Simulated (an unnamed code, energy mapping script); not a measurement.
# EuO: exchange couplings from total energies, part 3 of 3

Aim: the exchange couplings of EuO from the energies of a few collinear orders, and the ordering temperature that they give.

PBEsol with U = 6 eV on Eu f, ortho-atomic projectors; plane waves, U on orthogonalised atomic orbitals unless named otherwise, collinear spin, no spin–orbit coupling.

So far. Step 10 (Order 9: parallel, cell E of 6 atoms): The run ends ferromagnetic. For each magnetic atom its energy differs from the parallel run of the first cell by -0.08 meV, an error that one common reference would have brought in. Step 11 (Order 10: uncompensated ++−, cell E of 6 atoms): The run ends ferrimagnetic, 15.54 meV a magnetic atom above the parallel order of its cell.

## 12. Order 11: parallel, cell F of 8 atoms

A new cell needs its own zero of energy.

input.yaml reads:

```yaml
crystal:
  lattice:
    - [0.0, 2.57195, 2.57195]
    - [0.0, 2.57195, -2.57195]
    - [-10.2878, 0.0, 0.0]
  atoms:
    - { symbol: Eu, position: [0.0, 0.0, 0.0], spin: 7.0 }
    - { symbol: Eu, position: [0.0, 0.0, 0.5], spin: 7.0 }
    - { symbol: Eu, position: [0.5, 0.5, 0.25], spin: 7.0 }
    - { symbol: Eu, position: [0.5, 0.5, 0.75], spin: 7.0 }
    - { symbol: O, position: [0.0, 0.0, 0.75] }
    - { symbol: O, position: [0.0, 0.0, 0.25] }
    - { symbol: O, position: [0.5, 0.5, 0.0] }
    - { symbol: O, position: [0.5, 0.5, 0.5] }
magnetization:
  spin_polarized: true
kpoints:
  mp_grid: { grid: [8, 8, 3] }
hamiltonian:
  xc: pbesol
  hubbard:
    sites:
      - { species: Eu, l: f, u_eff: 6.0 }
      - { site: 0, l: f, u_eff: 6.0, starting_ns: [{ spin: up, occupation_matrix: eu1_major }, { spin: down, occupation_matrix: eu1_minor }] }
      - { site: 1, l: f, u_eff: 6.0, starting_ns: [{ spin: up, occupation_matrix: eu1_major }, { spin: down, occupation_matrix: eu1_minor }] }
      - { site: 2, l: f, u_eff: 6.0, starting_ns: [{ spin: up, occupation_matrix: eu1_major }, { spin: down, occupation_matrix: eu1_minor }] }
      - { site: 3, l: f, u_eff: 6.0, starting_ns: [{ spin: up, occupation_matrix: eu1_major }, { spin: down, occupation_matrix: eu1_minor }] }
    projectors: ortho-atomic
    occupation_matrices:
      eu1_major:
        matrix:
          - [0.987, 0.0, 0.0, 0.0, 0.0, 0.0, 0.0]
          - [0.0, 0.991, 0.0, 0.0, 0.0, 0.003, 0.0]
          - [0.0, 0.0, 0.991, 0.0, 0.0, 0.0, -0.003]
          - [0.0, 0.0, 0.0, 0.993, 0.0, 0.0, 0.0]
          - [0.0, 0.0, 0.0, 0.0, 0.986, 0.0, 0.0]
          - [0.0, 0.003, 0.0, 0.0, 0.0, 0.989, 0.0]
          - [0.0, 0.0, -0.003, 0.0, 0.0, 0.0, 0.989]
      eu1_minor:
        matrix:
          - [0.005, 0.0, 0.0, 0.0, 0.0, 0.0, 0.0]
          - [0.0, 0.003, 0.0, 0.0, 0.0, -0.001, 0.0]
          - [0.0, 0.0, 0.003, 0.0, 0.0, 0.0, 0.001]
          - [0.0, 0.0, 0.0, 0.002, 0.0, 0.0, 0.0]
          - [0.0, 0.0, 0.0, 0.0, 0.001, 0.0, 0.0]
          - [0.0, -0.001, 0.0, 0.0, 0.0, 0.004, 0.0]
          - [0.0, 0.0, 0.001, 0.0, 0.0, 0.0, 0.004]
scf:
  occupations: { method: fermi_dirac, width: 0.05 }
output:
  eigenvalues: true
```

Command:

```bash
$ dft run input.yaml --threads 8 --pin off --max-ram 61440MiB --backend cuda --events-out ev --progress --plain --runs-dir out --max-vram 78GiB
```

Numbers of over 12 decimals in the logs are rounded to 6 here.

The program printed:

```text
[...]
Crystal: 8 atoms, lattice volume = 136.106 Å³
Basis set: ecut = 420 eV, 2595 PW (Γ)
Bands: 72, of which v1, the nominal top of the filled ones, is band 46 counted from 1 (45 counted from 0)
Symmetry: 32 space group operations
k-points: 42 of 192
[...]
Starting moments: Σ|m| = 28 μB on 4 of 8 sites
[...]
--- Band table (eV; the first three rows and the last of 84) ---
  k-point 0 ↑: bands = [... 42 lower, 11.7527, 11.7527, 11.7527, 11.8397, 11.8810, 11.8810, 11.8816, 11.9153, ... 12 higher]
  k-point 1 ↑: bands = [... 42 lower, 11.7626, 11.7873, 11.8010, 11.8010, 11.8119, 11.8569, 11.8569, 11.8621, ... 12 higher]
  k-point 2 ↑: bands = [... 42 lower, 11.7565, 11.8032, 11.8032, 11.8386, 11.8402, 11.8547, 11.8762, 11.9033, ... 12 higher]
  k-point 41 ↓: bands = [... 42 lower, 19.6997, 19.6997, 21.3455, 21.3455, 21.7563, 21.7563, 21.9477, 21.9477, ... 11 higher]
Occupation matrices written to <dir>
[key lines of the parts left out:]
SCF converged after 16 iterations
```

Run time: 4.2 s. Hardware: 1 × NVIDIA GB200 with 8 threads of Arm Neoverse V2, shared host; peak memory 1.2 GiB; 19 s of CPU time.

The run ends ferromagnetic. For each magnetic atom its energy differs from the parallel run of the first cell by 0.24 meV, an error that one common reference would have brought in.

## 13. Compensated +−+− start in cell F (8 atoms)

This order reverses 4 of the 12 neighbours at 3.64 Å, 2 of the 6 neighbours at 5.14 Å and 16 of the 24 neighbours at 6.30 Å, counted for an average magnetic atom.

input.yaml: that of step 12 with these lines changed.

```diff
@@ -7,5 +7,5 @@
     - { symbol: Eu, position: [0.0, 0.0, 0.0], spin: 7.0 }
-    - { symbol: Eu, position: [0.0, 0.0, 0.5], spin: 7.0 }
+    - { symbol: Eu, position: [0.0, 0.0, 0.5], spin: -7.0 }
     - { symbol: Eu, position: [0.5, 0.5, 0.25], spin: 7.0 }
-    - { symbol: Eu, position: [0.5, 0.5, 0.75], spin: 7.0 }
+    - { symbol: Eu, position: [0.5, 0.5, 0.75], spin: -7.0 }
     - { symbol: O, position: [0.0, 0.0, 0.75] }
@@ -24,5 +24,5 @@
       - { site: 0, l: f, u_eff: 6.0, starting_ns: [{ spin: up, occupation_matrix: eu1_major }, { spin: down, occupation_matrix: eu1_minor }] }
-      - { site: 1, l: f, u_eff: 6.0, starting_ns: [{ spin: up, occupation_matrix: eu1_major }, { spin: down, occupation_matrix: eu1_minor }] }
+      - { site: 1, l: f, u_eff: 6.0, starting_ns: [{ spin: up, occupation_matrix: eu1_minor }, { spin: down, occupation_matrix: eu1_major }] }
       - { site: 2, l: f, u_eff: 6.0, starting_ns: [{ spin: up, occupation_matrix: eu1_major }, { spin: down, occupation_matrix: eu1_minor }] }
-      - { site: 3, l: f, u_eff: 6.0, starting_ns: [{ spin: up, occupation_matrix: eu1_major }, { spin: down, occupation_matrix: eu1_minor }] }
+      - { site: 3, l: f, u_eff: 6.0, starting_ns: [{ spin: up, occupation_matrix: eu1_minor }, { spin: down, occupation_matrix: eu1_major }] }
     projectors: ortho-atomic
```

The program printed:

```text
[...]
Crystal: 8 atoms, lattice volume = 136.106 Å³
Basis set: ecut = 420 eV, 2595 PW (Γ)
Bands: 72, of which v1, the nominal top of the filled ones, is band 46 counted from 1 (45 counted from 0)
Symmetry: 8 space group operations
k-points: 42 of 192
[...]
Starting moments: Σ|m| = 28 μB on 4 of 8 sites
[...]
--- Band table (eV; the first three rows and the last of 84) ---
  k-point 0 ↑: bands = [... 42 lower, 12.4248, 12.4248, 12.5286, 12.5286, 13.0176, 13.9534, 14.2746, 14.4886, ... 11 higher]
  k-point 1 ↑: bands = [... 42 lower, 12.4257, 12.4257, 12.5209, 12.5209, 13.1013, 13.8401, 14.3545, 15.0569, ... 12 higher]
  k-point 2 ↑: bands = [... 42 lower, 12.2925, 12.3114, 12.3240, 12.3931, 13.6017, 14.4733, 14.6976, 14.8701, ... 12 higher]
  k-point 41 ↓: bands = [... 42 lower, 12.0308, 12.0308, 12.1583, 12.1583, 13.5141, 13.5141, 14.7750, 14.7750, ... 11 higher]
Occupation matrices written to <dir>
[key lines of the parts left out:]
SCF converged after 15 iterations
```

Elapsed: 3.9 s, on 1 × NVIDIA GB200 with 8 threads; peak memory 1.3 GiB.

The run ends antiferromagnetic, 13.83 meV a magnetic atom above the parallel order of its cell.

## 14. The fit

Each energy difference is a sum of couplings weighted by the pairs that the order reverses. A few near shells are fitted to the differences by least squares. Energies are those extrapolated to zero occupation width, not the free energies F.

Energies from the parallel order of the same cell:

```
                      order  atoms  energy (meV a magnetic atom)  moments (μB)  moments kept as typed  opposed neighbours at 3.64, 5.14, 6.30 Å
         parallel in cell A      4                          0.00          6.76                    yes                                   0, 0, 0
   compensated +− in cell A      4                         22.63          6.75                    yes                                  6, 6, 12
         parallel in cell B      4                          0.00          6.76                    yes                                   0, 0, 0
   compensated +− in cell B      4                         23.73          6.74                    yes                                  8, 0, 16
         parallel in cell C      6                          0.00          6.76                    yes                                   0, 0, 0
uncompensated ++− in cell C      6                         17.06  6.74 to 6.75                    yes                            5.33, 1.33, 16
         parallel in cell D      6                          0.00          6.76                    yes                                   0, 0, 0
uncompensated ++− in cell D      6                         22.06  6.74 to 6.75                    yes                             6.67, 2.67, 8
         parallel in cell E      6                          0.00          6.76                    yes                                   0, 0, 0
uncompensated ++− in cell E      6                         15.54          6.75                    yes                                  4, 4, 12
         parallel in cell F      8                          0.00          6.76                    yes                                   0, 0, 0
 compensated +−+− in cell F      8                         13.83          6.75                    yes                                  4, 2, 16
```

Couplings from the energies, with E = −Σ J e·e over ordered pairs:

```
 pair  distance (Å)  neighbours  J (meV)
Eu–Eu          3.64          12     1.46
Eu–Eu          5.14           6    0.414
Eu–Eu          6.30          24  0.00834
Eu–Eu          7.28          12   0.0155
```

Adding the shell at 8.13 Å gives 1.4, 0.40, 0.0054, 0.019 and 0.014 meV and a mean-field temperature of 158 K.

In mean field these couplings order at 158 K, at q = 0 (the pattern repeats with the chemical cell).

## 15. Monte Carlo

Mean field ignores fluctuations and overstates the ordering temperature, so the model is also sampled. The heat capacity peaks where order sets in.

Classical unit spins with these couplings on 8×8×8 copies of a cell that holds the lowest order (512 spins), heat-bath sweeps, cooled from random directions, 400 sweeps to settle and 1200 measured at each temperature.

```
T (K)  order along the lowest pattern  net moment  heat capacity (k_B a spin)
 19.0                            0.95        0.95                        1.00
 32.4                            0.91        0.91                        1.09
 52.6                            0.85        0.85                        1.24
 66.1                            0.80        0.80                        1.20
 79.6                            0.75        0.75                        1.28
 99.8                            0.65        0.65                        1.50
  113                            0.55        0.55                        2.03
  120                            0.48        0.48                        2.20
  127                            0.40        0.40                        2.07
  140                            0.22        0.22                        1.08
  160                            0.12        0.12                        0.37
  174                            0.10        0.10                        0.24
```

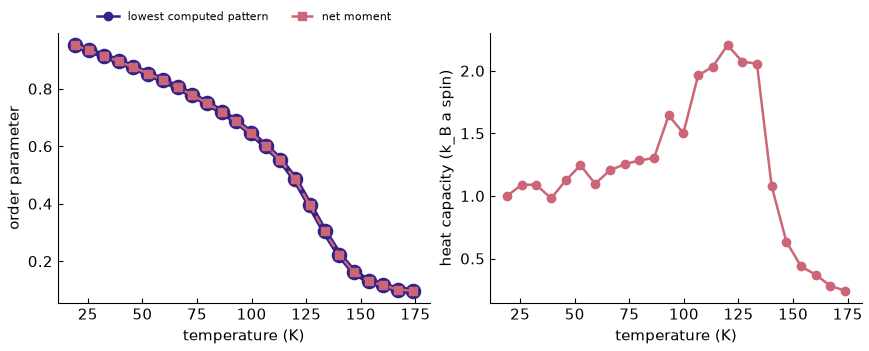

Order parameter and heat capacity against temperature.

The smoothed heat capacity peaks at 122 K.

## 16. Outcome

| Item | Value |
| --- | --- |
| lowest order tried | parallel |
| largest fitted value, Eu–Eu at 3.64 Å | 1.46 meV |
| ordering temperature, mean field | 158 K |
| heat-capacity peak, Monte Carlo | 122 K |

**Reading.** Of the orders tried, EuO prefers parallel moments under PBEsol+U (6 eV), and the heat capacity of the fitted model peaks near 122 K (Monte Carlo, classical spins). The largest fitted coupling is the Eu–Eu pair at 3.64 Å, ferromagnetic at 1.5 meV, across a ligand at about 90°. The orders also reverse pairs at 8.13 Å, which are not fitted, so the fitted values hold their part too. With 6 differences for 4 couplings the fit misses by 0.20 meV at most, a small part of the spread. In the fitted orders moments change by up to 0.24 % against the parallel run of the same cell, so their size stays put. Monte Carlo puts the peak at 0.77 of the mean-field temperature, since mean field leaves out fluctuations. In tests on simple cubic and body-centred models such peaks lay 5 to 6 % under the bulk value. The parallel order holds 7 μB a magnetic atom, spin 3.5; the common factor (S+1)/S would raise the classical 122 K to 156 K, a correction that often overshoots. The classical value and the one scaled by (S+1)/S differ by a factor of 1.3, so closeness of either to the measured temperature is partly a matter of convention.

Calculation against experiment:

| quantity | measured | PBEsol+U (6 eV), Monte Carlo | PBEsol+U (6 eV), Monte Carlo × (S+1)/S |
| --- | --- | --- | --- |
| ordering temperature (spin model) (K) | 69 | 122 (+76.1 %) | 156 (+126.4 %) |

Measured values from arxiv:1103.0980 (2011).

Verdict: The ordering temperature is off by +76.1 % at PBEsol+U (6 eV), Monte Carlo: a clear miss. No cell relaxation is part of this session.

[Logs and program files are shortened in this print: banners, set-up blocks, solver, clock and traceback lines can be left out without a mark of their own.]

[Logs are printed without paths, hosts, clocks, repeated set-up lines and the standing remarks that a program may print on its own settings, such as how far it seeks lower states.]

[Hosts, paths, dates, database ids (printed as entryN), source tags and the programs' standing remarks are cut or masked in the printed files.]

[Where a cell is said to come from a database of computed structures, the database is the Materials Project.]
